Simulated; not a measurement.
# Run report: LiGa$_{8}$Se$_{4}$S$_{4}$, geometry relaxation (part 1 of 3)

The run: geometry relaxation of LiGa$_{8}$Se$_{4}$S$_{4}$ (P2/m, 17 atoms in the cell). Method and program: DFT PBE+D3(BJ), scalar-relativistic, plane waves, PAW, no spin polarisation.

The structure derives from a Materials Project entry. It belongs to a series of runs on one base structure; here: 1 Li put on empty site 1 of 2 host cells, relaxed.

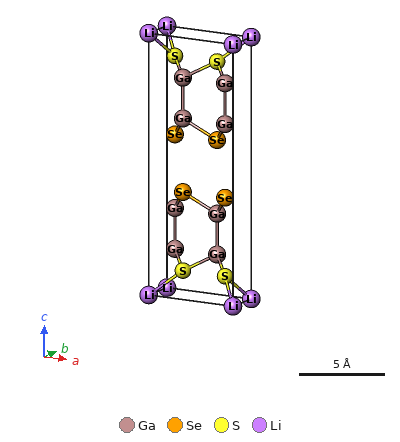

**Figure 1.** The input geometry (ball-and-stick view of the cell of the calculation, seen slightly off an axis). An atom can appear more than once, as a periodic image.

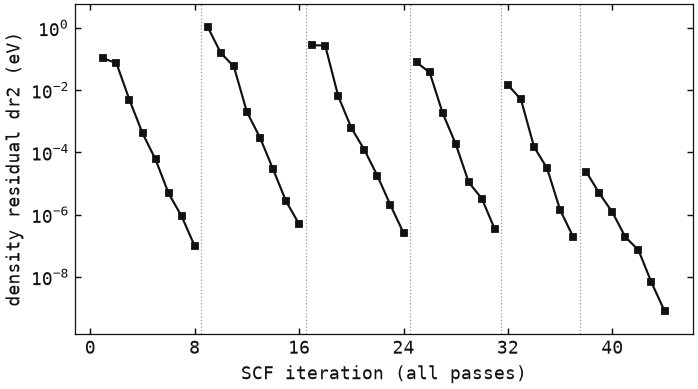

**Figure 2.** Convergence of the self-consistent field: density residual dr2 against the SCF iteration. The dotted lines part the SCF passes of the relaxation: geometry steps, rejected trials and re-solves on a re-selected basis. The 6 passes take 6 to 8 iterations each, 44 in all.

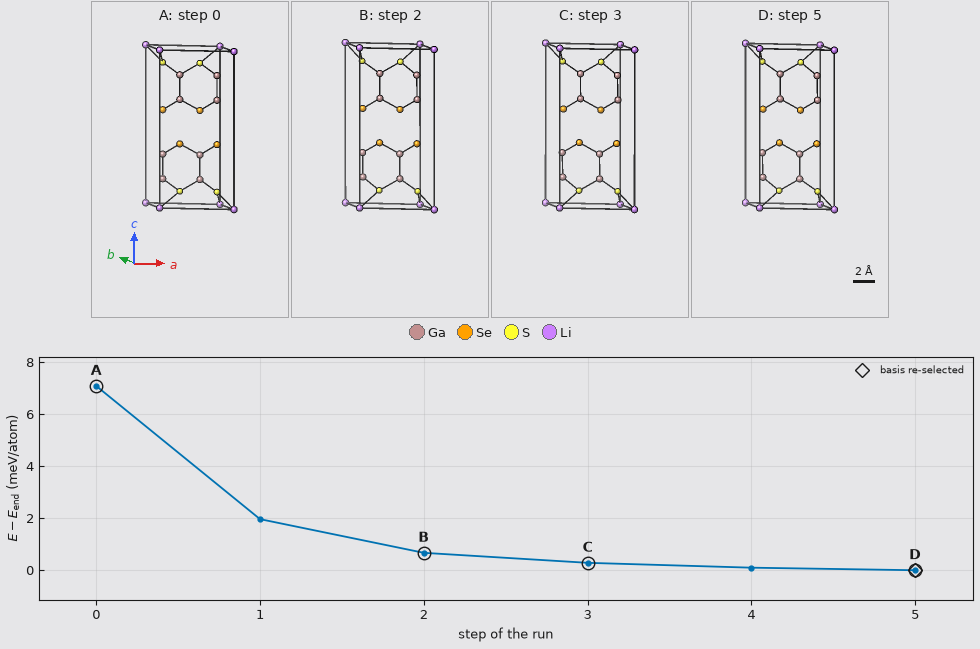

**Figure 3.** Frames of the relaxation (ball-and-stick view of the cell of the calculation, seen slightly off an axis) above the curves, on which the letters mark them (the first geometry is step 0 here and step 1 in the log).

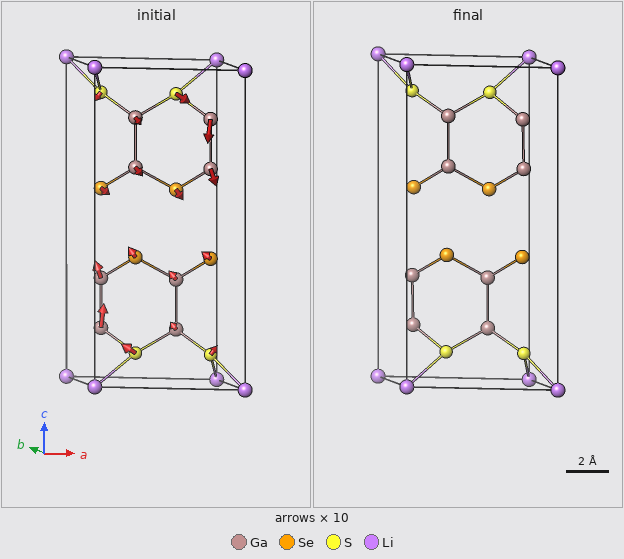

**Figure 4.** Before (left) and after (right) the relaxation, at one scale (ball-and-stick view of the cell of the calculation, seen slightly off an axis). The red arrows give the displacements (without the part carried along by the change of the cell), magnified 10 times. The largest moves relative to the cell, 0.12 Å, are those of Ga6 and Ga7. By element the largest moves are Ga 0.12 Å, S 0.09 Å, Se 0.07 Å. Li stays in place. The drawn cell changes as follows: a 7.367 → 7.409 Å (+0.6 %), b 3.683 → 3.730 Å (+1.3 %), c 15.684 → 15.820 Å (+0.9 %), γ 120.0° → 120.2°; the volume changes by +2.5 %. Among the contacts that change: Ga5–S13 2.368 → 2.422 Å, Ga5–S14 2.368 → 2.415 Å, S13–Li17 2.626 → 2.664 Å, Ga2–Ga8 2.446 → 2.474 Å. Among the angles that change: Ga6–S14–Li17 84.0° → 88.1°, S13–Ga6–S14 102.1° → 98.0°, S13–Li17–S15 91.0° → 93.7°. The space group stays P2/m (No. 10). After 4 geometry steps the energy has fallen by 7.0 meV per atom. The largest force component goes from 0.46 to 0.027 eV/Å. The pressure goes from 1.32 to −0.06 GPa. A last SCF at the same geometry on a re-selected plane-wave basis shifts the energy by −0.1 meV per atom. (Atoms are counted from 1 in the order of the input.)

These pictures come from the run below.

Input file:
```yaml
crystal:
  lattice:
    - [7.3665194199, -1.0e-10, 0.0]
    - [-1.8416298549, 3.1897964776, 0.0]
    - [0.0, 0.0, 15.6838490257]
  atoms:
    - { symbol: Ga, position: [0.1666666667, 0.6666666667, 0.320691058] }
    - { symbol: Ga, position: [0.6666666667, 0.6666666667, 0.320691058] }
    - { symbol: Ga, position: [0.3333333333, 0.3333333333, 0.679308942] }
    - { symbol: Ga, position: [0.8333333333, 0.3333333333, 0.679308942] }
    - { symbol: Ga, position: [0.3333333333, 0.3333333333, 0.8352650146] }
    - { symbol: Ga, position: [0.8333333333, 0.3333333333, 0.8352650146] }
    - { symbol: Ga, position: [0.1666666667, 0.6666666667, 0.1647349854] }
    - { symbol: Ga, position: [0.6666666667, 0.6666666667, 0.1647349854] }
    - { symbol: Se, position: [0.3333333333, 0.3333333333, 0.3982866461] }
    - { symbol: Se, position: [0.8333333333, 0.3333333333, 0.3982866461] }
    - { symbol: Se, position: [0.1666666667, 0.6666666667, 0.6017133539] }
    - { symbol: Se, position: [0.6666666667, 0.6666666667, 0.6017133539] }
    - { symbol: S, position: [0.1666666667, 0.6666666667, 0.9017179647] }
    - { symbol: S, position: [0.6666666667, 0.6666666667, 0.9017179647] }
    - { symbol: S, position: [0.3333333333, 0.3333333333, 0.0982820353] }
    - { symbol: S, position: [0.8333333333, 0.3333333333, 0.0982820353] }
    - { symbol: Li, position: [0.0, 0.0, 0.0] }
basis:
  ecutwfc: 420
kpoints:
  mp_grid: { grid: [6, 6, 2] }
hamiltonian:
  xc: pbe
  dispersion: d3bj
scf:
  occupations: { method: gaussian, width: 0.1 }
output:
  forces: true
  stress: true
  eigenvalues: true
relax:
  adjacent_minimum: "off"
  f_tol: 0.0325
  max_steps: 70
  cell: { stress_tol: 0.24 }
```

Command:
```bash
dft run input.yaml --threads 2 --pin off --max-ram 5120MiB --backend cpu --events-out ev --progress --plain --runs-dir out
```

Output:
```
Engine: dft, x86_64-unknown-linux-gnu
Pseudopotentials: kind: paw
Pseudopotential: Ga, paw, valence charge 13, recommended cutoff 420 eV (normal), Ga.paw
Pseudopotential: Se, paw, valence charge 16, recommended cutoff 420 eV (normal), Se.paw
Pseudopotential: S, paw, valence charge 6, recommended cutoff 420 eV (normal), S.paw
Pseudopotential: Li, paw, valence charge 3, recommended cutoff 420 eV (normal), Li.paw
Functional definition: PBE
  parameter kappa = 0.804
  parameter beta = 0.06672455060314922
  exchange = pbe_x(kappa = kappa, mu = beta*pi^2/3)
  correlation = pbe_c(beta = beta)
Crystal: 17 atoms, lattice volume = 368.534 Å³
Basis set: ecut = 420 eV, 7229 PW (Γ), exchange–correlation on 100×50×216 points (8 copies of the dense FFT grid, shifted against one another)
Bands: 117, of which v1, the nominal top of the filled ones, is band 98 counted from 1 (97 counted from 0)
Symmetry: 4 space group operations
Space group: P2/m (ITA 10), of the structure as read, at distance tolerance 7.2e-5 Å
k-points: 32 of 72
Non-local potential: Ga, projectors of the file, l = 0: 2, l = 1: 2, l = 2: 3, l = 3: 1
Non-local potential: Se, projectors of the file, l = 0: 2, l = 1: 2, l = 2: 3, l = 3: 1
Non-local potential: S, projectors of the file, l = 0: 2, l = 1: 2, l = 2: 2
Non-local potential: Li, projectors of the file, l = 0: 3, l = 1: 2, l = 2: 1
PAW form: soft (Blöchl's): semilocal exchange-correlation on the pseudo side does not see the compensation charge
PAW one-centre angular grid: Ga, 590 points (default); XC on 64 Gauss nodes
PAW one-centre angular grid: Se, 590 points (default); XC on 64 Gauss nodes
PAW one-centre angular grid: S, 110 points (default); XC on 64 Gauss nodes
PAW one-centre angular grid: Li, 110 points (default); XC on 64 Gauss nodes
Initial density: superposition of atomic densities (neutral atoms: chi_scale 0, normalization atom), corrected by the library's trained network
Initial wavefunctions: pseudopotential atomic-orbital guess
Functional: x = pbe(κ = 0.804, μ = 0.2195149727645171), c = pbe(β = 0.06672455060314922)
SCF iter   1: F=—  HF=-55968.075499 eV  |F-HF|=—  |Δ(HF+E_count)|=         —  Δρ=3.11e-3  dr2=1.04e-1  ethr=1.77e-3  ⟨swp⟩=6.1  Hψ=15215  notcnv=0
preconditioner: auto → LDOS  [metal: Δε(μ)=0.021 eV  Ē_g=14.179 eV  σ=0.100 eV  W_gap=0.12  n_scr=94 (ndim 8)  ℏωp=23.9 eV  f_vac=0.040  D(μ)=3.84/eV (n_scr^D=16)  β→1.0]
SCF iter   2: F=—  HF=-55968.066378 eV  |F-HF|=—  |Δ(HF+E_count)|=   9.12e-3  Δρ=2.58e-3  dr2=7.33e-2  ethr=5.35e-5  ⟨swp⟩=2.0  Hψ=5788  notcnv=0  defer=353
SCF iter   3: F=—  HF=-55968.052114 eV  |F-HF|=—  |Δ(HF+E_count)|=   1.43e-2  Δρ=5.97e-4  dr2=4.83e-3  ethr=3.76e-5  ⟨swp⟩=2.0  Hψ=4570  notcnv=0  defer=353
SCF iter   4: F=—  HF=-55968.051439 eV  |F-HF|=—  |Δ(HF+E_count)|=   6.75e-4  Δρ=2.37e-4  dr2=4.11e-4  ethr=2.48e-6  ⟨swp⟩=2.0  Hψ=5786  notcnv=0  defer=353
SCF iter   5: F=—  HF=-55968.051344 eV  |F-HF|=—  |Δ(HF+E_count)|=   9.47e-5  Δρ=8.64e-5  dr2=5.89e-5  ethr=2.11e-7  ⟨swp⟩=2.0  Hψ=6115  notcnv=0  defer=353
SCF iter   6: F=—  HF=-55968.051104 eV  |F-HF|=—  |Δ(HF+E_count)|=   2.40e-4  Δρ=3.00e-5  dr2=4.78e-6  ethr=3.02e-8  ⟨swp⟩=2.0  Hψ=6060  notcnv=0  defer=141
SCF iter   7: F=—  HF=-55968.051107 eV  |F-HF|=—  |Δ(HF+E_count)|=   3.14e-6  Δρ=1.26e-5  dr2=8.75e-7  ethr=2.45e-9  ⟨swp⟩=2.0  Hψ=5612  notcnv=0  defer=103
SCF iter   8: F=-55968.051108 eV  HF=-55968.051108 eV  |F-HF|=2.32e-8  |Δ(HF+E_count)|=   3.08e-7  Δρ=4.32e-6  dr2=9.73e-8  ethr=5.13e-11  ⟨swp⟩=8.0  Hψ=19585  notcnv=0
SCF 1 converged in 8 iterations: F = -55968.051108 eV  dr2 = 9.73e-8
  greatest PAW one-centre occupation: 1.000 electrons in one spin orbital (limit 2), on the Se atom at site 10 (counted from 0), in its partial waves of l = 2
relax step   1: F+E_penalty+E_count = -55968.05110773 eV  Δ(F+E_penalty+E_count) = +0.000e0 eV  max|allowed force component| = 4.613e-1 eV/Å  Δτ_max = 0.0000 Å  P = +1.317 GPa  Ω = 368.534 Å³  (8 SCF iters, dr2 threshold 1.00e-7 eV, accepted)
Crystal: 17 atoms, lattice volume = 371.626 Å³
Basis set: ecut = 420 eV, 7261 PW (Γ), exchange–correlation on 100×50×216 points (8 copies of the dense FFT grid, shifted against one another)
Initial density: handed on by an earlier stage of this run
Initial wavefunctions: those handed on with the density
iter 1 solved again at ethr=5.39e-4 eV; its pass at ethr=3.10e-3 eV (dr2=1.05e0 eV) is discarded
SCF iter   1: F=—  HF=-55968.274366 eV  |F-HF|=—  |Δ(HF+E_count)|=         —  Δρ=1.88e-2  dr2=1.05e0  ethr=5.39e-4  ⟨swp⟩=1.0  Hψ=18146  notcnv=0
preconditioner: auto → LDOS  [metal: Δε(μ)=0.040 eV  Ē_g=14.171 eV  σ=0.100 eV  W_gap=0.22  n_scr=94 (ndim 8)  ℏωp=23.8 eV  f_vac=0.040  D(μ)=4.28/eV (n_scr^D=16)  β→1.0]
SCF iter   2: F=—  HF=-55968.182548 eV  |F-HF|=—  |Δ(HF+E_count)|=   9.18e-2  Δρ=5.21e-3  dr2=1.55e-1  ethr=5.39e-4  ⟨swp⟩=3.2  Hψ=7003  notcnv=0
SCF iter   3: F=—  HF=-55968.154385 eV  |F-HF|=—  |Δ(HF+E_count)|=   2.82e-2  Δρ=2.22e-3  dr2=5.72e-2  ethr=7.94e-5  ⟨swp⟩=2.0  Hψ=7582  notcnv=0  defer=336
SCF iter   4: F=—  HF=-55968.138666 eV  |F-HF|=—  |Δ(HF+E_count)|=   1.57e-2  Δρ=4.27e-4  dr2=1.97e-3  ethr=2.93e-5  ⟨swp⟩=2.0  Hψ=5775  notcnv=0  defer=336
SCF iter   5: F=—  HF=-55968.138382 eV  |F-HF|=—  |Δ(HF+E_count)|=   2.84e-4  Δρ=1.88e-4  dr2=2.98e-4  ethr=1.01e-6  ⟨swp⟩=2.0  Hψ=5645  notcnv=0  defer=336
SCF iter   6: F=—  HF=-55968.138180 eV  |F-HF|=—  |Δ(HF+E_count)|=   2.02e-4  Δρ=6.19e-5  dr2=2.90e-5  ethr=1.53e-7  ⟨swp⟩=2.0  Hψ=6130  notcnv=0  defer=335
SCF iter   7: F=—  HF=-55968.138186 eV  |F-HF|=—  |Δ(HF+E_count)|=   6.39e-6  Δρ=2.06e-5  dr2=2.67e-6  ethr=1.49e-8  ⟨swp⟩=2.0  Hψ=5495  notcnv=0  defer=335
SCF iter   8: F=-55968.138187 eV  HF=-55968.138188 eV  |F-HF|=2.68e-7  |Δ(HF+E_count)|=   1.77e-6  Δρ=9.21e-6  dr2=4.95e-7  ethr=8.72e-10  ⟨swp⟩=9.0  Hψ=16932  notcnv=0
SCF 2 converged in 8 iterations: F = -55968.138187 eV  dr2 = 4.95e-7
relax step   2: F+E_penalty+E_count = -55968.13818745 eV  Δ(F+E_penalty+E_count) = -8.708e-2 eV  max|allowed force component| = 1.751e-1 eV/Å  Δτ_max = 0.1693 Å  P = +0.496 GPa  Ω = 371.626 Å³  energy of the carried Pulay correction = -5.806e-4 eV  (8 SCF iters, dr2 threshold 1.70e-6 eV, accepted)
Crystal: 17 atoms, lattice volume = 380.269 Å³
Basis set: ecut = 420 eV, 7487 PW (Γ), exchange–correlation on 100×50×216 points (8 copies of the dense FFT grid, shifted against one another)
iter 1 solved again at ethr=1.42e-4 eV; its pass at ethr=3.10e-3 eV (dr2=2.78e-1 eV) is discarded
SCF iter   1: F=—  HF=-55968.223941 eV  |F-HF|=—  |Δ(HF+E_count)|=         —  Δρ=1.01e-2  dr2=2.77e-1  ethr=1.42e-4  ⟨swp⟩=1.9  Hψ=18031  notcnv=0
preconditioner: auto → LDOS  [metal: Δε(μ)=0.012 eV  Ē_g=14.063 eV  σ=0.100 eV  W_gap=0.07  n_scr=94 (ndim 8)  ℏωp=23.6 eV  f_vac=0.051  D(μ)=4.51/eV (n_scr^D=16)  β→1.0]
SCF iter   2: F=—  HF=-55968.222496 eV  |F-HF|=—  |Δ(HF+E_count)|=   1.44e-3  Δρ=4.92e-3  dr2=2.69e-1  ethr=1.42e-4  ⟨swp⟩=3.0  Hψ=7892  notcnv=0
SCF iter   3: F=—  HF=-55968.160869 eV  |F-HF|=—  |Δ(HF+E_count)|=   6.16e-2  Δρ=7.74e-4  dr2=6.30e-3  ethr=1.38e-4  ⟨swp⟩=2.1  Hψ=5287  notcnv=0
SCF iter   4: F=—  HF=-55968.160327 eV  |F-HF|=—  |Δ(HF+E_count)|=   5.42e-4  Δρ=2.56e-4  dr2=6.11e-4  ethr=3.23e-6  ⟨swp⟩=2.0  Hψ=6492  notcnv=0
SCF iter   5: F=—  HF=-55968.160230 eV  |F-HF|=—  |Δ(HF+E_count)|=   9.72e-5  Δρ=1.19e-4  dr2=1.20e-4  ethr=3.14e-7  ⟨swp⟩=2.0  Hψ=6810  notcnv=0
SCF iter   6: F=—  HF=-55968.160213 eV  |F-HF|=—  |Δ(HF+E_count)|=   1.67e-5  Δρ=3.41e-5  dr2=1.75e-5  ethr=6.15e-8  ⟨swp⟩=2.0  Hψ=6020  notcnv=0
SCF iter   7: F=—  HF=-55968.160215 eV  |F-HF|=—  |Δ(HF+E_count)|=   1.85e-6  Δρ=1.58e-5  dr2=2.00e-6  ethr=8.99e-9  ⟨swp⟩=2.0  Hψ=5617  notcnv=0
SCF iter   8: F=-55968.160215 eV  HF=-55968.160215 eV  |F-HF|=2.70e-8  |Δ(HF+E_count)|=   2.44e-7  Δρ=5.58e-6  dr2=2.57e-7  ethr=8.72e-10  ⟨swp⟩=6.4  Hψ=16117  notcnv=0
SCF 3 converged in 8 iterations: F = -55968.160215 eV  dr2 = 2.57e-7
```

Time and hardware: the PBE+D3(BJ) cell relaxation behind this (17 atoms in its input) needed 4.7 min (wall time) on 2 threads of Intel Xeon Platinum 8259CL (Skylake/Cascade Lake), with a peak memory of 1.5 GiB. The machine was shared with other jobs. The program was a development build.
